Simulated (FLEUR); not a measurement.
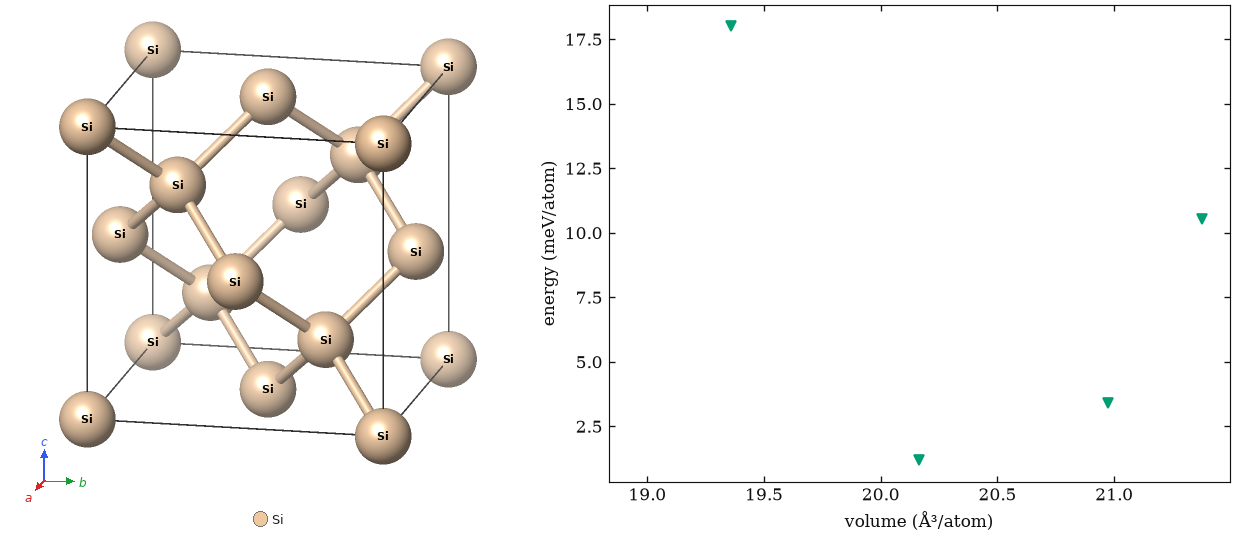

The picture above shows the energy against volume for Si, space group Fd-3m (No. 227). The conventional cell is drawn beside the plot.

Structure:
```
Si
1.0
     0.00000    2.72185    2.72185
     2.72185    0.00000    2.72185
     2.72185    2.72185    0.00000
Si
2
Direct
  0.50000 0.50000 0.50000
  0.75000 0.75000 0.75000
```

Calculation (FLEUR MaX-R8.1 (later development tree)): all-electron LAPW DFT, no spin polarisation; energies at scaled volumes of the given cell, shape and fractions fixed, counted from the fit's minimum, third-order Birch-Murnaghan fit. Level: PBE.

```tsv
setting	value
k mesh	8×8×8
occupations	Fermi–Dirac
smearing width	0.05 eV
potentials	all electron
program settings	basis FLAPW, kmax 4.5 1/bohr
```

The point at volume 18.95 Å³/atom is left out of the plot. What does the calculation give there?

| volume (Å³/atom) | energy (meV/atom) |
| --- | --- |
| 18.95 | 34.90 |
